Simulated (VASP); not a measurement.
# TiSe₂: zone-centre modes as displacements

TiSe₂, trigonal, space group P3̄m1 (No. 164), with a = 3.548 Å and c = 6.093 Å. The arrows show how the atoms move in three of the vibrations at the zone centre; half a period later all arrows turn round. Modes computed with PBEsol+U in VASP (12 × 12 × 6 k-points), at the computed lattice constants.

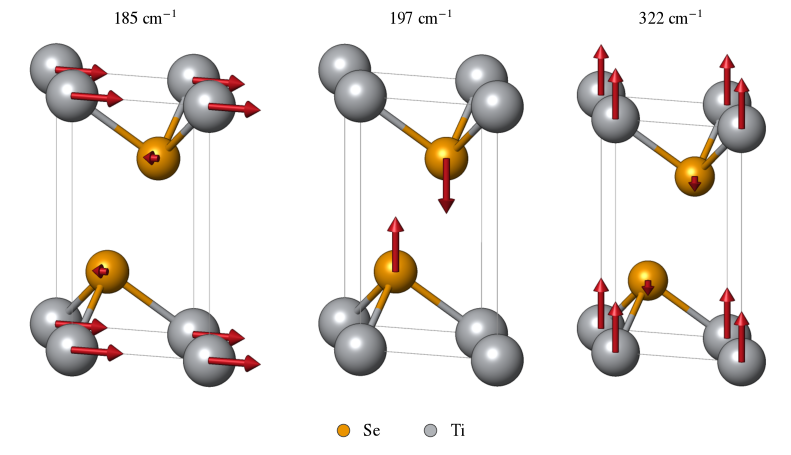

The mode at 185 cm⁻¹ is twofold, so the motion can also point elsewhere; in it Ti has 77 % of the kinetic energy. The mode at 197 cm⁻¹: the Ti atom stays at rest and the Se atoms move. The mode at 322 cm⁻¹: Ti has 77 % of the kinetic energy.

Its layers are held together partly by dispersion forces, which PBEsol+U leaves out, so spacings and soft modes between them are uncertain. Below a transition temperature real TiSe₂ is distorted by a charge-density wave; this is the undistorted cell.

Measured cost: 7.3 min on 4 MPI ranks of Intel Xeon 6975P-C (Granite Rapids), shared host (VASP, finite displacements, PBEsol+U, spin-polarised, TiSe2, 3 atoms, k-mesh 12×12×6, cutoff 450 eV).
